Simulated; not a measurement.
# The substitutional impurity Ta_Al in Al2HgS4 (I-4) at charge +2

One charge state (+2) of a substitutional impurity in Al2HgS4 (I-4), run in a cell of 56 host atoms with 1 Al taken out and 1 Ta put in.

Program: an electronic-structure code. Level of theory: plane-wave PAW DFT, PBEsol; relaxation and single points of a defect supercell at fixed charge in a uniform background. Results are calculated unless marked as measured.

## (1) Set-up

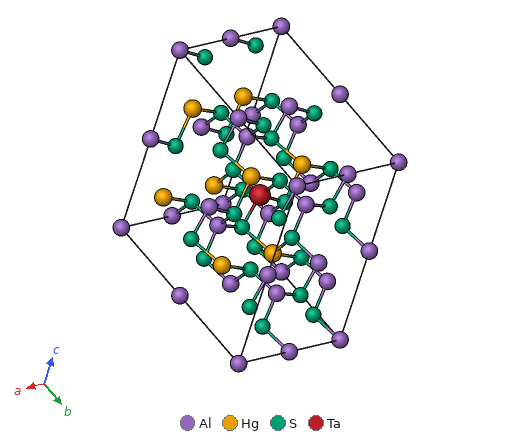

The starting structure, seen slightly off an axis (aluminium purple, mercury orange, sulfur teal, tantalum red). Bonds to atoms that aren't drawn are left out. Some periodic images of atoms are drawn too.

The cell holds 56 atoms: 15 Al, 8 Hg, 32 S and 1 Ta. Its edges and angles: a = 12.839 Å, b = 12.839 Å, c = 12.839 Å, α = 129.2°, β = 129.2°, γ = 74.7°. It derives from Al2HgS4 (space group I-4). Nearest the centre at fractional (0.625, 0.375, 0.750): Ta36 at 0.00 Å, S54 at 2.26 Å, S39 at 2.26 Å, S14 at 2.26 Å, S41 at 2.26 Å, Al44 at 3.75 Å, Hg45 at 3.75 Å, Al9 at 3.75 Å. The cell carries charge +2.

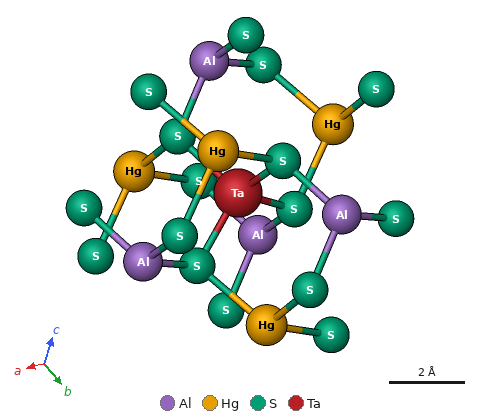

The atoms within 5 Å of the centre.

Structure file:

```xyz
56
Lattice="-5.5083 5.5083 10.2057 5.5083 -5.5083 10.2057 5.5083 5.5083 -10.2057" Properties=species:S:1:pos:R:3 pbc="T T T"
Al    2.7542    0.0000    2.5514
Al    0.0000    0.0000    5.1028
Hg    0.0000    0.0000    0.0000
S     1.2609   -1.2552    3.7011
S     1.4932    4.0094   -1.4017
S     1.4989    1.4932    1.4017
S     1.2552    1.2609    6.5045
Al    5.5083    2.7542   -2.5514
Al    2.7542    2.7542    0.0000
Hg    2.7542    2.7542   -5.1028
S     4.0151    1.4989   -1.4017
S     4.2474    6.7635   -6.5045
S     4.2531    4.2474   -3.7011
S     4.0094    4.0151    1.4017
Al    5.5083   -2.7542    7.6542
Al    2.7542   -2.7542   10.2057
Hg    2.7542   -2.7542    5.1028
S     4.0151   -4.0094    8.8039
S     4.2474    1.2552    3.7011
S     4.2531   -1.2609    6.5045
S     4.0094   -1.4932   11.6074
Al    8.2625    0.0000    2.5514
Al    5.5083    0.0000    5.1028
Hg    5.5083    0.0000    0.0000
S     6.7692   -1.2552    3.7011
S     7.0015    4.0094   -1.4017
S     7.0072    1.4932    1.4017
S     6.7635    1.2609    6.5045
Al    0.0000    2.7542    7.6542
Al   -2.7542    2.7542   10.2057
Hg   -2.7542    2.7542    5.1028
S    -1.4932    1.4989    8.8039
S    -1.2609    6.7635    3.7011
S    -1.2552    4.2474    6.5045
S    -1.4989    4.0151   11.6074
Ta    2.7542    5.5083    2.5514
Al    0.0000    5.5083    5.1028
Hg    0.0000    5.5083    0.0000
S     1.2609    4.2531    3.7011
S     1.4932    9.5177   -1.4017
S     1.4989    7.0015    1.4017
S     1.2552    6.7692    6.5045
Al    2.7542    0.0000   12.7571
Al    0.0000    0.0000   15.3085
Hg    0.0000    0.0000   10.2057
S     1.2609   -1.2552   13.9068
S     1.4932    4.0094    8.8039
S     1.4989    1.4932   11.6074
S     1.2552    1.2609   16.7102
Al    5.5083    2.7542    7.6542
Al    2.7542    2.7542   10.2057
Hg    2.7542    2.7542    5.1028
S     4.0151    1.4989    8.8039
S     4.2474    6.7635    3.7011
S     4.2531    4.2474    6.5045
S     4.0094    4.0151   11.6074
```

Known beforehand: the electronic dielectric constant, (6.12, 6.12, 5.71), and the static one, (10.48, 10.48, 9.47), computed on the host (DFPT, PBEsol).

The cell's shortest repeat is 11.0 Å.

## (2) Geometry, PBEsol

The atoms start from small random displacements, which break the site symmetry. Forces are taken at one point at (¼, ¼, ¼). The cell holds 2 electrons fewer than the neutral one, with a uniform background that keeps it neutral on the whole.

The input, qp2.relax/input.yaml:

```yaml
crystal:
  lattice:
    - [-2.75415189, 2.75415189, 5.10282578]
    - [2.75415189, -2.75415189, 5.10282578]
    - [2.75415189, 2.75415189, -5.10282578]
  atoms:
    - { symbol: Al, position: [0.25, 0.75, 0.5] }
    - { symbol: Al, position: [0.5, 0.5, 0.0] }
    - { symbol: Hg, position: [0.0, 0.0, 0.0] }
    - { symbol: S, position: [0.13477845, 0.59156486, 0.00103587] }
    - { symbol: S, position: [0.59052899, 0.13374258, 0.99896413] }
    - { symbol: S, position: [0.40843514, 0.40947101, 0.54321359] }
    - { symbol: S, position: [0.86625742, 0.86522155, 0.45678641] }
  supercell: [2, 2, 2]
  defects: [{ substitution: { at: 35, symbol: Ta } }]
total_charge: 2
basis:
  ecutwfc: 420
  xc_grid: 2
hamiltonian:
  xc: pbesol
kpoints:
  mp_grid: { grid: [1, 1, 1], shift: [0.25, 0.25, 0.25] }
scf:
  occupations: { method: fixed }
  max_iter: 100
output:
  forces: true
  charged_corrections: { epsilon: [6.12, 6.12, 5.71], static_epsilon: [10.48, 10.48, 9.47] }
relax:
  f_tol: 0.02
  max_steps: 80
  random_displacement: { seed: 4659 }
checkpoint:
  write: "../qp2.relax.run"
  compress: false
  write_wavefunctions: true
  write_every: 100000
```

Run with:

```console
> dft run input.yaml --threads 4 --pin off --max-ram 6594MiB --backend cpu --events-out ev --progress --plain --runs-dir out
```

Numbers of over 12 decimals in the logs are rounded to 6 here.

The program printed:

```text
[... repeated set-up lines and file paths are left out, and long positions are rounded to six places ...]
Engine: dft, aarch64-unknown-linux-gnu
Pseudopotentials: kind: paw
Pseudopotential: Al, paw, valence charge 3, recommended cutoff 420 eV (normal), Al.paw
Pseudopotential: Hg, paw, valence charge 20, recommended cutoff 420 eV (normal), Hg.paw
Pseudopotential: S, paw, valence charge 6, recommended cutoff 420 eV (normal), S.paw
Pseudopotential: Ta, paw, valence charge 13, recommended cutoff 420 eV (normal), Ta.paw
Functional definition: PBEsol
  exchange = pbesol_x
  correlation = pbesol_c
Crystal: 56 atoms, lattice volume = 1238.615 Å³
Basis set: ecut = 420 eV, 24211 PW (Γ), exchange–correlation on 180×180×180 points (8 copies of the dense FFT grid, shifted against one another)
Bands: 260, of which v1, the nominal top of the filled ones, is band 204 counted from 1 (203 counted from 0)
Symmetry: 1 space group operations
k-points: 1
Non-local potential: Al, projectors of the file, l = 0: 2, l = 1: 2, l = 2: 1
Non-local potential: Hg, projectors of the file, l = 0: 3, l = 1: 2, l = 2: 2, l = 3: 1
Non-local potential: S, projectors of the file, l = 0: 2, l = 1: 2, l = 2: 2
Non-local potential: Ta, projectors of the file, l = 0: 3, l = 1: 2, l = 2: 2, l = 3: 1
PAW form: soft (Blöchl's): semilocal exchange-correlation on the pseudo side does not see the compensation charge
PAW frozen core: Al, regenerated for the run's functional, and the local potential with it (the file was generated under x = pbe(κ = 0.804, μ = 0.219515), c = pbe(β = 0.066725))
PAW frozen core: Hg, regenerated for the run's functional, and the local potential with it (the file was generated under x = pbe(κ = 0.804, μ = 0.219515), c = pbe(β = 0.066725))
PAW frozen core: S, regenerated for the run's functional, and the local potential with it (the file was generated under x = pbe(κ = 0.804, μ = 0.219515), c = pbe(β = 0.066725))
PAW frozen core: Ta, regenerated for the run's functional, and the local potential with it (the file was generated under x = pbe(κ = 0.804, μ = 0.219515), c = pbe(β = 0.066725))
PAW one-centre angular grid: Al, 110 points (default); XC on 64 Gauss nodes
PAW one-centre angular grid: Hg, 590 points (default); XC on 64 Gauss nodes
PAW one-centre angular grid: S, 110 points (default); XC on 64 Gauss nodes
PAW one-centre angular grid: Ta, 590 points (default); XC on 64 Gauss nodes
Initial density: superposition of atomic densities (neutral atoms scaled as one to the charged cell's electrons: chi_scale 0, normalization atom), corrected by the library's trained network
Initial wavefunctions: pseudopotential atomic-orbital guess
Functional: x = pbesol(κ = 0.804, μ = 0.123457), c = pbesol(β = 0.046)
SCF iter   1: F=—  HF=-155393.183363 eV  |F-HF|=—  |Δ(HF+E_count)|=         —  Δρ=1.19e-2  dr2=3.16e0  ethr=1.77e-3  ⟨swp⟩=5.0  Hψ=817  notcnv=0  defer=54
preconditioner: auto → Resta (q_TF=auto, 2.267 Å⁻¹)  ε∞=4.8  [insulator: Δε(μ)=1.627 eV  Ē_g=9.963 eV  n_scr=250 (ndim 8)  ℏωp=19.3 eV  f_vac=0.002  ε∞_Penn≈4.8]
SCF iter   2: F=—  HF=-155392.268442 eV  |F-HF|=—  |Δ(HF+E_count)|=   9.15e-1  Δρ=2.73e-3  dr2=2.55e-1  ethr=7.76e-4  ⟨swp⟩=3.0  Hψ=412  notcnv=0  defer=54
SCF iter   3: F=—  HF=-155392.211370 eV  |F-HF|=—  |Δ(HF+E_count)|=   5.71e-2  Δρ=1.25e-3  dr2=3.01e-2  ethr=6.25e-5  ⟨swp⟩=3.0  Hψ=348  notcnv=0  defer=54
SCF iter   4: F=—  HF=-155392.210768 eV  |F-HF|=—  |Δ(HF+E_count)|=   6.03e-4  Δρ=6.29e-4  dr2=1.56e-2  ethr=7.37e-6  ⟨swp⟩=3.0  Hψ=462  notcnv=0  defer=54
SCF iter   5: F=—  HF=-155392.208455 eV  |F-HF|=—  |Δ(HF+E_count)|=   2.31e-3  Δρ=1.73e-4  dr2=6.64e-4  ethr=3.82e-6  ⟨swp⟩=3.0  Hψ=384  notcnv=0  defer=54
SCF iter   6: F=—  HF=-155392.209618 eV  |F-HF|=—  |Δ(HF+E_count)|=   1.16e-3  Δρ=5.85e-5  dr2=4.93e-5  ethr=1.63e-7  ⟨swp⟩=3.0  Hψ=429  notcnv=0  defer=54
SCF iter   7: F=-155392.209633 eV  HF=-155392.209632 eV  |F-HF|=6.07e-7  |Δ(HF+E_count)|=   1.46e-5  Δρ=1.33e-5  dr2=3.74e-6  ethr=2.45e-9  ⟨swp⟩=4.0  Hψ=840  notcnv=0
SCF 1 converged in 7 iterations: F = -155392.209633 eV  dr2 = 3.74e-6
  greatest PAW one-centre occupation: 1.000 electrons in one spin orbital (limit 2), on the Hg atom at site 16 (counted from 0), in its partial waves of l = 0
relax step   1: F+E_penalty+E_count = -155392.20963284 eV  Δ(F+E_penalty+E_count) = +0.000e0 eV  max|allowed force component| = 1.618e0 eV/Å  Δτ_max = 0.0000 Å  (7 SCF iters, dr2 threshold 1.00e-5 eV, accepted)
[... the SCF cycles and remarks between the steps are left out from here to the last step ...]
relax step   2: F+E_penalty+E_count = -155393.59604409 eV  Δ(F+E_penalty+E_count) = -1.386e0 eV  max|allowed force component| = 6.331e-1 eV/Å  Δτ_max = 0.1561 Å  (6 SCF iters, dr2 threshold 1.00e-4 eV, accepted)
relax step   3: F+E_penalty+E_count = -155393.84536224 eV  Δ(F+E_penalty+E_count) = -2.493e-1 eV  max|allowed force component| = 1.496e-1 eV/Å  Δτ_max = 0.0788 Å  (6 SCF iters, dr2 threshold 2.51e-5 eV, accepted)
relax step   4: F+E_penalty+E_count = -155393.87429265 eV  Δ(F+E_penalty+E_count) = -2.893e-2 eV  max|allowed force component| = 6.213e-2 eV/Å  Δτ_max = 0.0503 Å  (6 SCF iters, dr2 threshold 1.40e-6 eV, accepted)
relax step   5: F+E_penalty+E_count = -155393.87189571 eV  Δ(F+E_penalty+E_count) = +2.397e-3 eV  max|allowed force component| = 9.124e-2 eV/Å  Δτ_max = 0.0681 Å  (8 SCF iters, rejected (line search))
relax step   6: F+E_penalty+E_count = -155393.88099126 eV  Δ(F+E_penalty+E_count) = -6.699e-3 eV  max|allowed force component| = 2.319e-2 eV/Å  Δτ_max = 0.0340 Å  (7 SCF iters, accepted)
SCF iter   1: F=—  HF=-155393.882421 eV  |F-HF|=—  |Δ(HF+E_count)|=         —  Δρ=7.74e-4  dr2=4.74e-3  ethr=1.26e-5  ⟨swp⟩=5.0  Hψ=554  notcnv=0  defer=54
SCF iter   2: F=—  HF=-155393.881434 eV  |F-HF|=—  |Δ(HF+E_count)|=   9.87e-4  Δρ=3.91e-4  dr2=9.26e-4  ethr=1.16e-6  ⟨swp⟩=2.0  Hψ=306  notcnv=0  defer=54
SCF iter   3: F=—  HF=-155393.881327 eV  |F-HF|=—  |Δ(HF+E_count)|=   1.06e-4  Δρ=1.07e-4  dr2=2.53e-4  ethr=2.27e-7  ⟨swp⟩=2.0  Hψ=367  notcnv=0  defer=54
SCF iter   4: F=—  HF=-155393.881321 eV  |F-HF|=—  |Δ(HF+E_count)|=   5.93e-6  Δρ=3.65e-5  dr2=2.33e-5  ethr=6.19e-8  ⟨swp⟩=2.0  Hψ=376  notcnv=0  defer=51
SCF iter   5: F=—  HF=-155393.882517 eV  |F-HF|=—  |Δ(HF+E_count)|=   1.20e-3  Δρ=8.53e-6  dr2=1.15e-6  ethr=5.70e-9  ⟨swp⟩=2.0  Hψ=262  notcnv=0  defer=51
SCF iter   6: F=-155393.882517 eV  HF=-155393.882517 eV  |F-HF|=1.68e-8  |Δ(HF+E_count)|=   2.61e-7  Δρ=2.28e-6  dr2=8.82e-8  ethr=2.45e-11  ⟨swp⟩=3.0  Hψ=981  notcnv=0
SCF 7 converged in 6 iterations: F = -155393.882517 eV  dr2 = 8.82e-8
relax step   7: F+E_penalty+E_count = -155393.88251714 eV  Δ(F+E_penalty+E_count) = -1.526e-3 eV  max|allowed force component| = 3.420e-3 eV/Å  Δτ_max = 0.0224 Å  (6 SCF iters, accepted)
NSCF: frozen V_eff on 1 k-points
the band table was solved once a step of the walk had ended and its energy, with any forces and stress, was formed, with the checks that follow a solve (1152 applications of the Hamiltonian). They found nothing against the state; [...]
SCF converged after 6 iterations
Free energy (F): -155393.882517 eV
Harris-Foulkes:  -155393.882517 eV  (|F-HF|=1.68e-8)
Internal energy: -155393.882517 eV  (E = F + TS)
E sigma→0 (E₀):  -155393.882517 eV
Fermi energy:    5.080386 eV
--- Per-component energies (eV) ---
  E_band       = -4655.980100
  E_kinetic    = 8934.754634
  E_local      = -37762.921731  (includes V_loc(G=0)·N_el)
  E_nonlocal   = 1697.083341
  E_hartree    = 15919.524941
  E_xc         = -5612.125637
  E_vxc        = -5500.328383  (∫ρ·V_xc dr)
  E_paw        = -112187.361701  (= ΣΔE_a)
  E_vpaw       = -3863.631087  (= ΣTr[D̂ρ^β])
  E_aug_tail   = 0.007435  (compensation charges beyond the density's cutoff)
  E_ewald      = -26387.956118
  E_core_change = 5.112320  (= ΣΔE_core)
  E_smearing   = -0.000000  (= −TS)
  E_closure    = 0.000000  (closes the sum)
  E_deformation_potential = 24.526893  (in the stress; not in F)
  Σ components = -155393.882517   (vs F -155393.882517, Δ=0.00e0)
--- Forces (eV/Å), atoms counted from 1 ---
  atom   1  Al    -0.00014604     0.00024757     0.00206431
  atom   2  Al     0.00079578     0.00083895     0.00054760
  [... 6 atoms left out ...]
  atom   9  Al    -0.00055453     0.00098977    -0.00031439
  [... 4 atoms left out ...]
  atom  14  S      0.00246494    -0.00228844    -0.00218407
  [... 15 atoms left out ...]
  atom  30  Al     0.00023268    -0.00060322     0.00048229
  [... 5 atoms left out ...]
  atom  36  Ta    -0.00003941    -0.00107331     0.00085608
  [... 1 atom left out ...]
  atom  38  Hg    -0.00220075    -0.00080489     0.00007453
  atom  39  S     -0.00228879    -0.00289230     0.00222109
  [... 1 atom left out ...]
  atom  41  S     -0.00341947     0.00237446    -0.00198115
  [... 2 atoms left out ...]
  atom  44  Al    -0.00165206     0.00046184    -0.00003311
  atom  45  Hg     0.00245004     0.00006216     0.00015551
  [... 8 atoms left out ...]
  atom  54  S      0.00187419     0.00260667     0.00196499
  [... 2 atoms left out ...]
  max |Σ_I F_I| component: 4.50e-5 eV/Å
--- Charged-cell corrections in eV (Makov–Payne, q = +2.000 e, ε = [10.480, 10.480, 9.470]) ---
  F (periodic)     = -155393.882517  (uncorrected; the corrections below are reported, never added to it)
  E_corr1          = +0.759997  (monopole, q²α_M/2ε̄L, of the cell on which ε is isotropic)
  F Makov-Payne    = -155393.122521  (F + E_corr1; no measured alignment; for a localised charge, not one spread in a band: unchecked)
  no potential alignment in this run, which stands beside a crystal: run the host's input off dft write-host-input, and read the two finished runs by dft place-levels (neither reads a slab, a wire or a sheet, whose cell leaves a vacuum)
--- Band table (eV) ---
  k-point 0: bands = ["-108.4879", "-108.4877", "-108.4876", "-108.4875", [... 252 left out ...] "11.7559", "11.7844", "11.7992", "11.8107"]
--- Relaxed structure (7 steps of the walk, 6 accepted, 0 SCFs on fresh bases) ---
  F+E_penalty+E_count = -155393.88251714 eV   max|allowed force component| = 3.420e-3 eV/Å
  atoms:
    - { symbol: Al, position: [0.125120, 0.374766, 0.249748] }
    - { symbol: Al, position: [0.248855, 0.245477, -0.004214] }
    [... 6 atoms left out ...]
    - { symbol: Al, position: [0.242047, 0.243482, 0.489041] }
    [... 4 atoms left out ...]
    - { symbol: S, position: [0.433550, 0.429327, 0.733130] }
    [... 15 atoms left out ...]
    - { symbol: Al, position: [0.754579, 0.252375, 0.010551] }
    [... 5 atoms left out ...]
    - { symbol: Ta, position: [0.625387, 0.375004, 0.749857] }
    [... 1 atom left out ...]
    - { symbol: Hg, position: [0.477767, -0.026224, 0.469113] }
    - { symbol: S, position: [0.571084, 0.304009, 0.503737] }
    [... 1 atom left out ...]
    - { symbol: S, position: [0.696366, 0.199857, 0.766514] }
    [... 2 atoms left out ...]
    - { symbol: Al, position: [0.747907, 0.758315, 0.001549] }
    - { symbol: Hg, position: [0.504843, 0.508007, 0.030476] }
    [... 8 atoms left out ...]
    - { symbol: S, position: [0.800501, 0.566849, 0.995992] }
    [... 2 atoms left out ...]
```

Elapsed: 96 s, on 4 threads of Arm Neoverse V1, shared host; peak memory 2.2 GiB.

Relaxation path:

```csv
step,energy less that of the first step (eV),largest force component (eV/Å)
1,0.0000,1.6185
2,-1.3864,0.6331
3,-1.6357,0.1496
4,-1.6647,0.0621
5,-1.6623,0.0912
6,-1.6714,0.0232
7,-1.6729,0.0034
```

Relaxation step 5 was tried and not accepted.

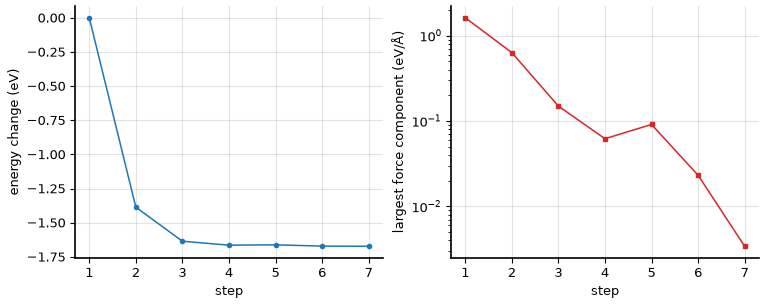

Energy and largest force along the relaxation.

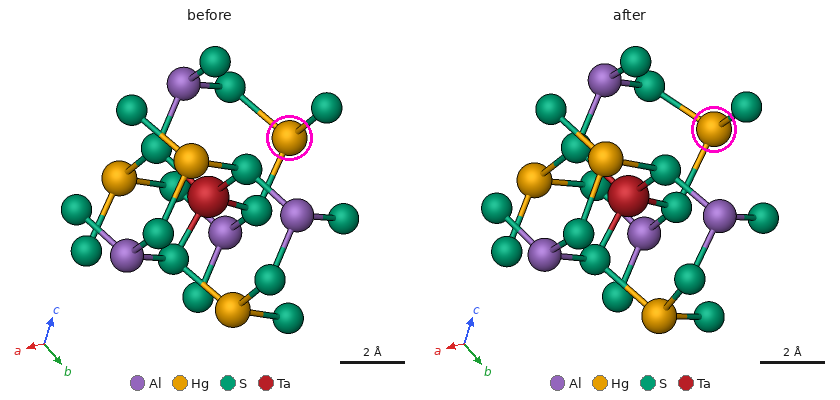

Before and after: the atoms that start within 5 Å of the centre. Hg45, which moves most, is ringed if it is among them.

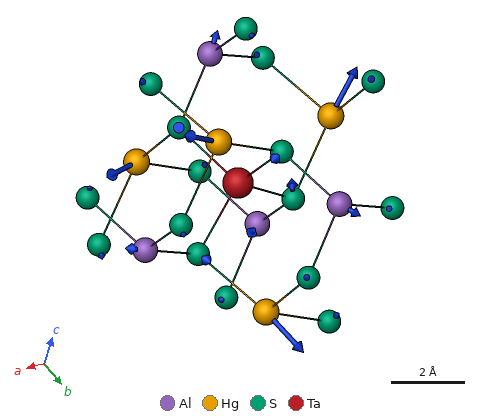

Displacements in the relaxation from the typed sites near the centre, exaggerated, the mean shift taken out; the longest in the cell stands for 0.30 Å.

The atoms that moved most (Å, from the sites as typed, ahead of the random displacement, the mean shift of all atoms taken out):

```csv
atom,dx,dy,dz,length
Hg45,0.189,0.150,-0.186,0.304
Hg52,0.150,-0.189,0.185,0.304
Hg38,-0.189,-0.149,-0.185,0.304
Hg17,-0.149,0.188,0.185,0.303
S41,-0.008,-0.045,-0.084,0.096
S14,0.009,0.046,-0.083,0.095
S39,0.046,-0.008,0.083,0.095
Al30,0.049,0.069,-0.043,0.095
```

The largest force component ends at 0.0034 eV/Å, within the tolerance of 0.02 eV/Å. The energy fell by 1.67 eV, counted from the randomly displaced start.

Neighbours of Ta36 at the end:

```csv
atom,distance (Å)
S39,2.283
S41,2.283
S14,2.283
S54,2.283
Al9,3.834
Al44,3.834
Al30,3.834
Al37,3.834
```

[end of part 1 of 2]

[Logs are printed without paths, hosts, clocks, repeated set-up lines and the standing remarks that a program may print on its own settings, such as how far it seeks lower states.]

[Hosts, paths, dates, database ids (printed as entryN), source tags and the programs' standing remarks are cut or masked in the printed files.]

[A defect's name tells the site on which it was built; relaxed atoms can leave that site.]

[For some hosts the program warned that the k-mesh of the response run may be too coarse for force constants and the static dielectric constant; such warnings are not shown here.]
